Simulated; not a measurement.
# VS2 (model structure): what the settings do to the optical spectrum

Aim: to see which settings the spectrum of VS2 (model structure) depends on, and what each costs. The cell was made here by substitution or stacking, whether or not such a phase is known.

Calculated with an electronic-structure code; DFT, PBE, plane-wave PAW, default files, scalar-relativistic, independent-particle optical response without local fields.

**1. Set-up**

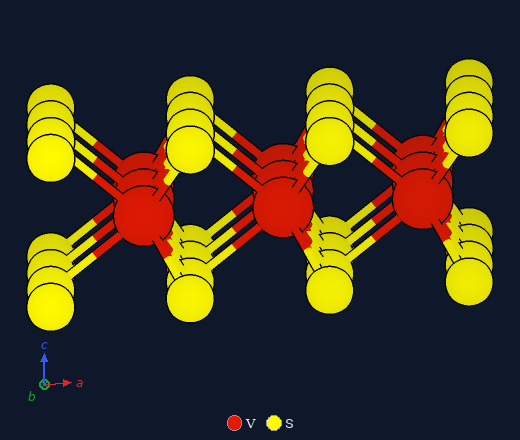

Start, viewed nearly edge on; vanadium red, sulfur yellow. 3×3×1 cells are drawn. Bonds to atoms that aren't drawn are left out. Some periodic images of atoms are drawn too.

The cell holds 3 atoms: 1 V and 2 S. Cell: a = 3.203 Å, b = 3.203 Å, c = 29.753 Å, α = 90.0°, β = 90.0°, γ = 60.0°. All Ta replaced by V in a single layer of TaS2. Vacuum lies along c. The height across the vacuum is the one that the program set for its solve, not the one typed.

**2. Relaxation**

The structure was built or cut out here, so it is relaxed before any spectrum is computed.

This step: DFT, PBE, plane-wave PAW, default files, scalar-relativistic, relaxation.

Contents of input.yaml:

```yaml
crystal:
  lattice:
    - [3.20324267, 0.0, 0.0]
    - [1.60162134, 2.77408952, 0.0]
    - [0.0, 0.0, 19.10141279]
  atoms:
    - { symbol: V, position: [0.66666667, 0.66666667, 0.50004119], spin: 2.0 }
    - { symbol: S, position: [0.0, 0.0, 0.57791413] }
    - { symbol: S, position: [0.0, 0.0, 0.42208587] }
  periodic: [true, true, false]
magnetization:
  spin_polarized: true
kpoints:
  mp_grid: { grid: [10, 10, 1] }
scf:
  occupations: { method: fermi_dirac, width: 0.05 }
hamiltonian:
  xc: pbe
  pseudopotentials: { kind: paw }
output:
  forces: true
  stress: true
relax:
  f_tol: 0.02
  max_steps: 50
  cell: {}
```

Started as:

```bash
dft run input.yaml --threads 4 --pin off --max-ram 8192MiB --backend cpu --events-out ev --progress --plain --runs-dir out
```

Numbers of over 12 decimals in the logs are rounded to 6 here.

What it wrote:

```text
[...]
cell:  # Å, volume = 260.5478 Å³
    - [3.179892, -2.865708231129212e-9, 0]
    - [1.589946, 2.753868, 0]
    - [0, 0, 29.753080]
  atoms:
    - { symbol: V, position: [0.666667, 0.666667, 0.321008] }
    - { symbol: S, position: [-4.934324549294137e-17, -4.9343245492941374e-17, 0.371047] }
    - { symbol: S, position: [-4.934324549294137e-17, -4.9343245492941374e-17, 0.270969] }
[key lines of the parts left out:]
SCF converged after 8 iterations
Magnetization: 0.9296 μB (12.9648 up, 12.0352 down)
Free energy (F): -4719.187692 eV
Fermi energy:    -5.948444 eV
P = ½ c Tr σ = -0.0010 N/m
```

It took 20 s on 4 threads of Intel Xeon Platinum 8175M at 2.50GHz (Skylake/Cascade Lake), shared host; peak memory 0.65 GiB.

With the open boundary the program solves in a cell lengthened to 29.8 Å along the normal; volumes below are of that cell.

The steps of the relaxation:

```tsv
step	energy less that of the first step (eV)	largest force component (eV/Å)	volume (Å³)
1	0.0000	0.0874	264.39
2	-0.0038	0.0871	261.02
3	-0.0041	0.0701	260.50
4	-0.0044	0.0006	260.55
5*	-0.0043	0.0005	260.55
```

Relaxation steps marked * repeat the geometry before them on a plane-wave basis chosen anew for their cell, so energy and pressure can jump there.

Forces are held to the 6 operations that the run works with; a distortion that breaks them can't arise in this run.

```tsv
cell as run	before	after	change
a (Å)	3.203	3.180	-0.7 %
b (Å)	3.203	3.180	-0.7 %
```

The relaxed structure:

```
V S
1.0
     3.17989    0.00000    0.00000
     1.58995    2.75387    0.00000
     0.00000    0.00000   29.75308
V S
1 2
Direct
  0.66667 0.66667 0.32101
  0.00000 0.00000 0.37105
  0.00000 0.00000 0.27097
```

The relaxation ends with a largest force component of 4.5e-4 eV/Å.

**3. Spectrum**

With the density converged, the vertical transitions are summed over the zone.

This step: DFT, PBE, plane-wave PAW, default files, scalar-relativistic, independent-particle optical response without local fields.

input.yaml, the sections that differ from step 2:

```yaml
crystal:
  lattice:
    - [3.1798924915, -2.9e-09, 0.0]
    - [1.5899462483, 2.7538676775, 0.0]
    - [0.0, 0.0, 17.98]
  atoms:
    - { symbol: V, position: [0.6666666667, 0.6666666667, 0.5000007669], spin: 2.0 }
    - { symbol: S, position: [0.0, 0.0, 0.582803947] }
    - { symbol: S, position: [0.0, 0.0, 0.417196053] }
kpoints:
  mp_grid: { grid: [13, 13, 1] }
output:
  optics:
    e_range: [0, 15]
    de: 0.05
    sigma: 0.15
    drude_damping: 0.05
    nscf_kmesh: { grid: [24, 24, 1] }
    bands: { spectra_wanted_up_to: 15 }
# magnetization, scf, hamiltonian: as in step 2
# relax: removed
```

What it wrote:

```text
[...]
Crystal: 3 atoms, lattice volume = 157.451 Å³
Basis set: ecut = 420 eV, 3073 PW (Γ)
Bands: 18, of which v1, the nominal top of the filled ones, is band 13 counted from 1 (12 counted from 0)
[...]
k-points: 21 of 169 (time reversal used)
[...]
SCF 1 converged in 14 iterations: F = -4719.187697 eV  dr2 = 2.08e-13
[...]
SCF converged after 14 iterations
Magnetization: 0.9349 μB (12.9674 up, 12.0326 down)
[...]
Free energy (F): -4719.187697 eV
[...]
Fermi energy:    -1.101959 eV
[...]
(head of the table of spectra)
# intraband_term = drude
# n_periodic_directions = 2
# eps1_interband_at_0(xx yy zz xy xz yz) = 6.944523 6.944523 3.824528 -0.000000 0.000000 0.000000
# eps1_interband_at_0_completed(xx yy zz) = 6.958386 6.958386 3.838354
# k_sum = mesh_cells
# eps2_relative_error = 0.0009
# drude_weight_relative_error = 0.0109
# eps1_interband_at_0_relative_error = 0.0038
# f_sum_interband_n_eff(xx yy zz) = 16.892963 16.892963 16.953521
# f_sum_interband_n_eff_momentum_only(xx yy zz) = 17.869306 17.869306 17.967537
# fermi_ev = -1.100489
# fermi_mp_grid = 24 24 1
# fermi_mp_shift = 0 0 0
# occupation_method = fermi_dirac
# smearing_width_ev = 5e-2
# drude_damping_ev = 5e-2
# drude_plasma_energy_squared_ev2(xx yy zz xy xz yz) = 0.348541 0.348541 0.000000 -0.000000 0.000000 0.000000
# drude_plasma_energy_ev(xx yy zz) = 0.590373 0.590373 0.000000
# f_sum_intraband_n_eff(xx yy zz) = 0.039800 0.039800 0.000000
# f_sum_n_eff(xx yy zz) = 16.932763 16.932763 16.953521 of n_electrons = 25.000000
```

Wall time 53 s (4 threads); peak memory 2.2 GiB; 3.4 min of CPU time.

Read-outs, printed or worked out from the files:

| Property | Result |
| --- | --- |
| magnetization | 0.9349 μB |
| absolute magnetization | 1.124 μB |
| site moments | 0.7802, -0.03002, -0.03002 μB |
| strongest absorbance peak | 3.786 eV |
| peak absorbance | 21.05 % |
| bands summed | 51 |
| spectra valid up to | 20.89 eV |
| program's estimate of the k-sum error in Im epsilon | 0.09 % |
| electrons in the f-sum | 16.93 |

The absorbance of the free sheet, E ∥ x or y has structure finer than the step of the table below, so its rows give means over 0.5 eV, whole bins alone (the curve runs from 0.3 to 15 eV). Peaks (eV: height): 2.10: 12.8, 3.80: 21.0, 5.45: 13.6, 10.00: 20.2, 12.65: 14.0.

Table of absorbance of the free sheet, E ∥ x or y by photon energy; means over each step:

```tsv
photon energy (eV)	absorbance of the free sheet, E ∥ x or y (%)
1.0	2.91
1.5	5.14
2.0	10.2
2.5	4.84
3.0	10.3
3.5	17.5
4.0	17.9
4.5	11.9
5.0	11.2
5.5	13.0
6.0	6.68
6.5	4.01
7.0	2.79
7.5	2.48
8.0	2.55
8.5	2.68
9.0	8.35
9.5	14.4
10.0	19.2
10.5	15.0
11.0	13.4
11.5	11.8
12.0	9.60
12.5	12.5
13.0	9.86
13.5	7.64
14.0	8.25
14.5	6.92
```

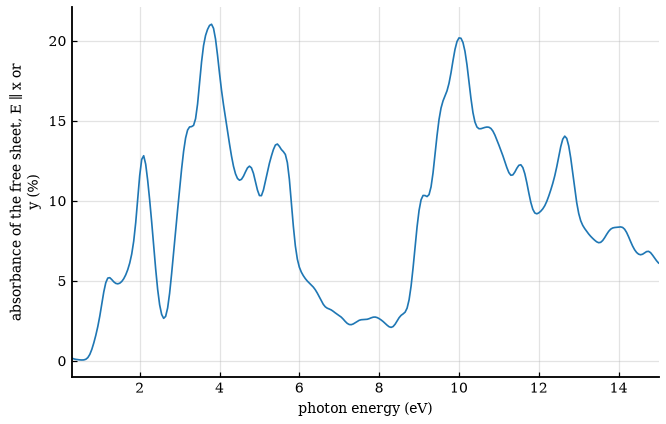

Absorbance of the free sheet, E ∥ x or y, plotted against photon energy.

**4. Sum at the mesh points, 22×22×1**

How good is the plain sum over mesh points?

Edit input.yaml of step 3 so:

```diff
@@ -24,3 +24,4 @@
     drude_damping: 0.05
-    nscf_kmesh: { grid: [24, 24, 1] }
+    nscf_kmesh: { grid: [22, 22, 1] }
+    kdotp_interpolation: "off"
     bands: { spectra_wanted_up_to: 15 }
```

What it wrote:

```text
[...]
Crystal: 3 atoms, lattice volume = 157.451 Å³
Basis set: ecut = 420 eV, 3073 PW (Γ)
Bands: 18, of which v1, the nominal top of the filled ones, is band 13 counted from 1 (12 counted from 0)
[...]
k-points: 21 of 169 (time reversal used)
[...]
SCF 1 converged in 14 iterations: F = -4719.187697 eV  dr2 = 2.08e-13
[...]
SCF converged after 14 iterations
Magnetization: 0.9349 μB (12.9674 up, 12.0326 down)
[...]
Free energy (F): -4719.187697 eV
[...]
Fermi energy:    -1.101959 eV
[...]
(head of the table of spectra)
# intraband_term = drude
# n_periodic_directions = 2
[...]
# eps1_interband_at_0_completed(xx yy zz) = 6.958493 6.958493 3.838474
# k_sum = mesh_points (output.optics.kdotp_interpolation: off)
# f_sum_interband_n_eff(xx yy zz) = 16.894016 16.894016 16.953569
# f_sum_interband_n_eff_momentum_only(xx yy zz) = 17.869561 17.869561 17.966661
# fermi_ev = -1.100592
# fermi_mp_grid = 22 22 1
# fermi_mp_shift = 0 0 0
# occupation_method = fermi_dirac
# smearing_width_ev = 5e-2
# intraband_participation_number = 163.183360 of 484 mesh points
# intraband_mesh_spread = 0.312047
# drude_damping_ev = 5e-2
[...]
# drude_plasma_energy_ev(xx yy zz) = 0.588701 0.588701 0.000000
# intraband_mesh_error_estimate(xx yy zz lowest highest) = -0.096217 -0.096217 none -0.096217 -0.096217
# f_sum_intraband_n_eff(xx yy zz) = 0.039575 0.039575 0.000000
# f_sum_n_eff(xx yy zz) = 16.933591 16.933591 16.953569 of n_electrons = 25.000000
```

Elapsed: 29 s, on 4 threads; peak memory 1.1 GiB.

The sum runs over mesh points 0.10 Å⁻¹ apart with no interpolation, so peaks are partly noise of the mesh, and the Drude plasma energy, a sum over the Fermi surface, isn't converged.

The absorbance of the free sheet has structure finer than the step of the table below, so its rows give means over 1 eV, whole bins alone (the curve runs from 0.3 to 15 eV). Peaks (eV: height): base run 2.1: 12.8, 3.8: 21.0, 5.5: 13.6, 10.0: 20.2, 12.7: 14.0; sum at the mesh points, 22×22×1 2.1: 12.7, 3.8: 21.0, 5.5: 13.5, 9.9: 20.9, 10.8: 15.7, 12.7: 15.0.

The runs together. The absorbance of the free sheet by photon energy; means over each step:

```tsv
photon energy (eV)	base run (%)	sum at the mesh points, 22×22×1 (%)
1	2.72	2.75
2	8.05	8.04
3	9.77	9.71
4	16.9	16.9
5	11.8	11.8
6	7.66	7.68
7	2.87	2.87
8	2.49	2.49
9	8.06	8.07
10	17.5	17.6
11	13.3	13.1
12	10.6	10.5
13	10.2	10.2
14	7.82	7.94
```

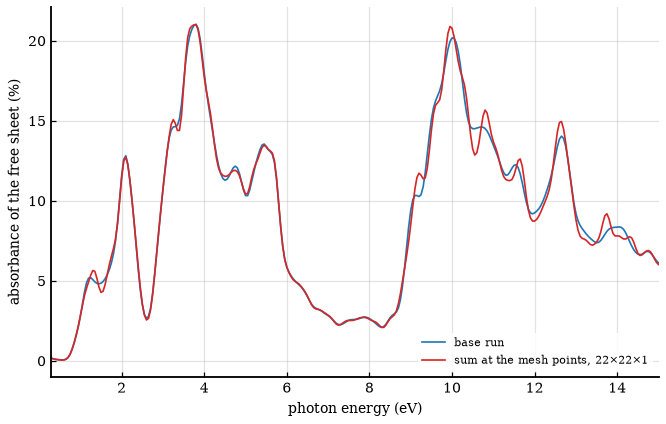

Absorbance of the free sheet, plotted against photon energy.

**5. Another setting tried**

In this try the input is made faulty on purpose, to show what that does.

Edit input.yaml of step 4 so:

```diff
@@ -15,2 +15,4 @@
   occupations: { method: fermi_dirac, width: 0.05 }
+  max_iter: 3
+  convergence: { accept_max_iter: true }
 hamiltonian:
@@ -24,4 +26,3 @@
     drude_damping: 0.05
-    nscf_kmesh: { grid: [22, 22, 1] }
-    kdotp_interpolation: "off"
+    nscf_kmesh: { grid: [24, 24, 1] }
     bands: { spectra_wanted_up_to: 15 }
```

What it wrote:

```text
Warning: the atoms were moved onto the symmetric positions of the space group found under crystal.symmetry.tolerance 1.0e-5 (fractional; no operation is sought that the atoms, as they stand in a round, miss by more than twice it, and no atom is moved by as much as it), and the run uses the moved positions. Before a round's move an operation carried an atom to 1.84e-5 Å from where it should land, the largest such dist [...]
Warning: scf.convergence.dr2_threshold = 1e-7 eV is looser than 1e-11 eV, the default for `output.optics` on PAW and all-electron files, and scf.convergence.accept_max_iter lets an SCF close with it unmet: empty levels that such a close leaves unsettled move lines of the spectra; remove scf.convergence.accept_max_iter, and set scf.convergence.dr2_threshold to the tightest value that every SCF of the run reaches
settings of this run that can trade accuracy for cost: scf.convergence.accept_max_iter: true. Do not mix this run's numbers with those of runs without the same settings; the input reference describes each key
Engine: dft, x86_64-unknown-linux-gnu
Pseudopotentials: kind: paw
Pseudopotential: V, paw, valence charge 13, recommended cutoff 420 eV (normal), V.paw
Pseudopotential: S, paw, valence charge 6, recommended cutoff 420 eV (normal), S.paw
Functional definition: PBE
  parameter kappa = 0.804
  parameter beta = 0.066725
  exchange = pbe_x(kappa = kappa, mu = beta*pi^2/3)
  correlation = pbe_c(beta = beta)
Crystal: 3 atoms, lattice volume = 157.451 Å³
Basis set: ecut = 420 eV, 3073 PW (Γ)
Bands: 18, of which v1, the nominal top of the filled ones, is band 13 counted from 1 (12 counted from 0)
Symmetry: 12 space group operations
Space group: P-6m2 (ITA 187), of the structure as read, at distance tolerance 5.4e-5 Å
Magnetic group: BNS 187.209 (UNI 1439), of the structure as read, at distance tolerance 5.4e-5 Å
k-points: 21 of 169 (time reversal used)
Non-local potential: V, projectors of the file, l = 0: 3, l = 1: 2, l = 2: 3, l = 3: 1
Non-local potential: S, projectors of the file, l = 0: 2, l = 1: 2, l = 2: 2
PAW form: soft (Blöchl's): semilocal exchange-correlation on the pseudo side does not see the compensation charge
PAW one-centre angular grid: V, 590 points (default); XC on 64 Gauss nodes
PAW one-centre angular grid: S, 110 points (default); XC on 64 Gauss nodes
Initial density: superposition of atomic densities (neutral atoms: chi_scale 0, normalization atom)
Starting moments: Σ|m| = 2 μB on 1 of 3 sites
Initial wavefunctions: pseudopotential atomic-orbital guess
Functional: x = pbe(κ = 0.804, μ = 0.219515), c = pbe(β = 0.066725)
[...]
SCF iter   2: F=—  HF=-4719.448530 eV  |F-HF|=—  |Δ(HF+E_count)|=    1.15e0  Δρ=2.66e-2 (↑2.66e-2 ↓1.37e-2)  dr2=7.87e-1  dr2_m=4.77e-1  M=0.730 μB ∫|m|=0.873 μB  β_m=0.46  ethr=3.10e-3  ⟨swp⟩=6.4  Hψ=6726  notcnv=0
SCF iter   3: F=-4719.145294 eV  HF=-4719.172517 eV  |F-HF|=2.72e-2  |Δ(HF+E_count)|=   2.76e-1  Δρ=5.67e-3 (↑3.28e-3 ↓5.67e-3)  dr2=7.53e-2  dr2_m=7.91e-3  M=0.901 μB ∫|m|=1.110 μB  ethr=3.10e-3  ⟨swp⟩=7.1  Hψ=6398  notcnv=0
stopped at the declared iteration budget: scf.max_iter = 3 spent with dr2 = 7.5e-2 eV against the standard gate 1.0e-7 eV (scf.convergence.accept_max_iter; the run is reported unconverged — every observable carries the unconverged density's error)
SCF 1 stopped at its iteration budget after 3 iterations (unconverged): F = -4719.145294 eV  dr2 = 7.53e-2
  greatest PAW one-centre occupation: 1.000 electrons in one spin orbital (limit 2), on the V atom at site 0 (counted from 0), in its partial waves of l = 0
NSCF: frozen V_eff on 61 k-points
WARN: output.optics: on 11 of the rows wanted, those up to 15.000 eV, the energy-loss function is not bounded in the bands left out, and is left empty along some axis. In full: what the bands over the 51 summed would add to eps1, eps2 and the energy-loss function is held between a lower and an upper bound (8 Lanczos steps). eps1, eps2 and their loss function (loss_summed_bands) are given on every row as the summed ba [...]
SCF stopped at the declared iteration budget after 3 iterations (unconverged)
Magnetization: 0.9005 μB (12.9503 up, 12.0497 down)
Absolute magnetization: 1.1099 μB (∫|ρ↑−ρ↓|, with the PAW one-centre terms)
Spin contamination: 0.0217 ħ² per cell (⟨S²⟩ above its minimum at these occupations)
Per-site moments (μB) at R_I (Å): [(0.787957, 0.975032), (-0.037082, 0.975032), (-0.037082, 0.975032)]
Free energy (F): -4719.145294 eV
Harris-Foulkes:  -4719.172517 eV  (|F-HF|=2.72e-2)
Internal energy: -4719.135797 eV  (E = F + TS)
E sigma→0 (E₀):  -4719.140545 eV
Entropy (-TS):   -0.009497 eV (-3.166 meV/atom)
Fermi energy:    -1.265125 eV
--- Per-component energies (eV) ---
  E_band       = -473.256741
  E_kinetic    = 549.889401
  E_local      = -13189.442268  (includes V_loc(G=0)·N_el)
  E_nonlocal   = 11.561168
  E_hartree    = 6360.171438
  E_xc         = -324.317992
  E_vxc        = -339.799998  (∫ρ·V_xc dr)
  E_paw        = -2313.799956  (= ΣΔE_a)
  E_vpaw       = -207.316220  (= ΣTr[D̂ρ^β])
  E_aug_tail   = 0.000265  (compensation charges beyond the density's cutoff)
  E_ewald      = 4186.802147
  E_smearing   = -0.009497  (= −TS)
  E_closure    = -0.000000  (closes the sum)
  Σ components = -4719.145294   (vs F -4719.145294, Δ=0.00e0)
--- Band table (eV; the first three rows and the last of 42) ---
  k-point 0 ↑: bands = [... 9 lower, -2.6557, -2.4086, -2.4086, -1.1763, 1.2505, 1.2505, 1.4344, 1.4344, ... 1 higher]
  k-point 1 ↑: bands = [... 9 lower, -2.9604, -2.5182, -2.2075, -1.2169, 1.0642, 1.1817, 1.3159, 1.3351, ... 1 higher]
  k-point 2 ↑: bands = [... 9 lower, -3.1806, -2.7920, -2.1222, -1.3731, 0.7198, 0.8109, 1.0159, 1.5347, ... 1 higher]
  k-point 20 ↓: bands = [... 9 lower, -4.4399, -4.1501, -2.5601, -0.5537, 0.5574, 1.5641, 1.6158, 2.6655, ... 1 higher]
settings of this run that can trade accuracy for cost: scf.convergence.accept_max_iter: true. Do not mix this run's numbers with those of runs without the same settings; the input reference describes each key
```

Elapsed: 60 s, on 4 threads; peak memory 2.1 GiB.

In the SCF lines HF is the Harris–Foulkes energy and dr2 the Hartree energy of the density residual, in eV; the loop may stop once dr2 is under the threshold and the program's other checks hold. Hψ counts applications of the Hamiltonian.

No converged result was reached; the numbers in the log don't describe the system.

The fault put into the input: a ground state stopped after two or three iterations (scf.convergence = {"accept_max_iter": true}).

The base run's input doesn't have this fault.

**6. Cutoff, 600 eV**

The geometry of step 3 again, with the cutoff changed.

A check of the basis size.

Edit input.yaml of step 5 so:

```diff
@@ -15,4 +15,2 @@
   occupations: { method: fermi_dirac, width: 0.05 }
-  max_iter: 3
-  convergence: { accept_max_iter: true }
 hamiltonian:
@@ -20,2 +18,4 @@
   pseudopotentials: { kind: paw }
+basis:
+  ecutwfc: 600
 output:
```

A higher cutoff as a rule lowers the total energy; the question is whether the property still moves.

What it wrote:

```text
[...]
Crystal: 3 atoms, lattice volume = 157.451 Å³
Basis set: ecut = 600 eV, 5243 PW (Γ)
Bands: 18, of which v1, the nominal top of the filled ones, is band 13 counted from 1 (12 counted from 0)
[...]
k-points: 21 of 169 (time reversal used)
[...]
SCF 1 converged in 14 iterations: F = -4719.190475 eV  dr2 = 4.55e-13
[...]
SCF converged after 14 iterations
Magnetization: 0.9351 μB (12.9675 up, 12.0325 down)
[...]
Free energy (F): -4719.190475 eV
[...]
Fermi energy:    -1.102100 eV
[...]
(head of the table of spectra)
# intraband_term = drude
# n_periodic_directions = 2
[...]
# eps1_interband_at_0_completed(xx yy zz) = 6.959137 6.959137 3.838209
# k_sum = mesh_cells
# eps2_relative_error = 0.0009
# drude_weight_relative_error = 0.0111
# eps1_interband_at_0_relative_error = 0.0038
# f_sum_interband_n_eff(xx yy zz) = 16.893132 16.893132 16.953417
# f_sum_interband_n_eff_momentum_only(xx yy zz) = 17.869778 17.869778 17.967750
# fermi_ev = -1.100668
# fermi_mp_grid = 24 24 1
# fermi_mp_shift = 0 0 0
# occupation_method = fermi_dirac
# smearing_width_ev = 5e-2
# drude_damping_ev = 5e-2
[...]
# drude_plasma_energy_ev(xx yy zz) = 0.589136 0.589136 0.000000
# f_sum_intraband_n_eff(xx yy zz) = 0.039633 0.039633 0.000000
# f_sum_n_eff(xx yy zz) = 16.932766 16.932766 16.953417 of n_electrons = 25.000000
```

Wall time 82 s (4 threads); peak memory 2.8 GiB; 5.3 min of CPU time.

Numbers from this step:

* magnetization: 0.9351 μB
* site moments: 0.7804, -0.03004, -0.03004 μB
* strongest absorbance peak: 3.787 eV
* peak absorbance: 21.04 %
* spectra valid up to: 20.90 eV

The absorbance of the free sheet has structure finer than the step of the table below, so its rows give means over 0.5 eV, whole bins alone (the curve runs from 0.3 to 15 eV). Peaks (eV: height): base run 2.10: 12.8, 3.80: 21.0, 5.45: 13.6, 10.00: 20.2, 12.65: 14.0; cutoff, 600 eV 2.10: 12.8, 3.80: 21.0, 5.45: 13.5, 10.05: 20.1, 12.65: 14.1.

The runs together. Table of absorbance of the free sheet by photon energy; means over each step:

```tsv
photon energy (eV)	base run (%)	cutoff, 600 eV (%)
1.0	2.91	2.91
1.5	5.14	5.14
2.0	10.2	10.2
2.5	4.84	4.84
3.0	10.3	10.3
3.5	17.5	17.5
4.0	17.9	17.9
4.5	11.9	11.9
5.0	11.2	11.2
5.5	13.0	13.0
6.0	6.68	6.68
6.5	4.01	4.00
7.0	2.79	2.79
7.5	2.48	2.48
8.0	2.55	2.54
8.5	2.68	2.70
9.0	8.35	8.36
9.5	14.4	14.4
10.0	19.2	19.2
10.5	15.0	15.0
11.0	13.4	13.4
11.5	11.8	11.8
12.0	9.60	9.60
12.5	12.5	12.5
13.0	9.86	9.87
13.5	7.64	7.64
14.0	8.25	8.23
14.5	6.92	6.92
```

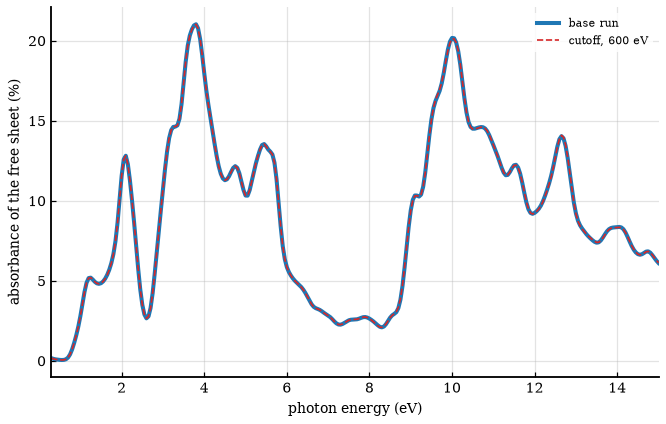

Absorbance of the free sheet, plotted against photon energy.

The strongest peak stays at 3.79 eV, at 1.5 times the base run's time.

(Part 1 of 2 ends here.)

[Logs are printed without paths, hosts, clocks, repeated set-up lines and the standing remarks that a program may print on its own settings, such as how far it seeks lower states.]

[Hosts, paths, dates, database ids (printed as entryN), source tags and the programs' standing remarks are cut or masked in the printed files.]
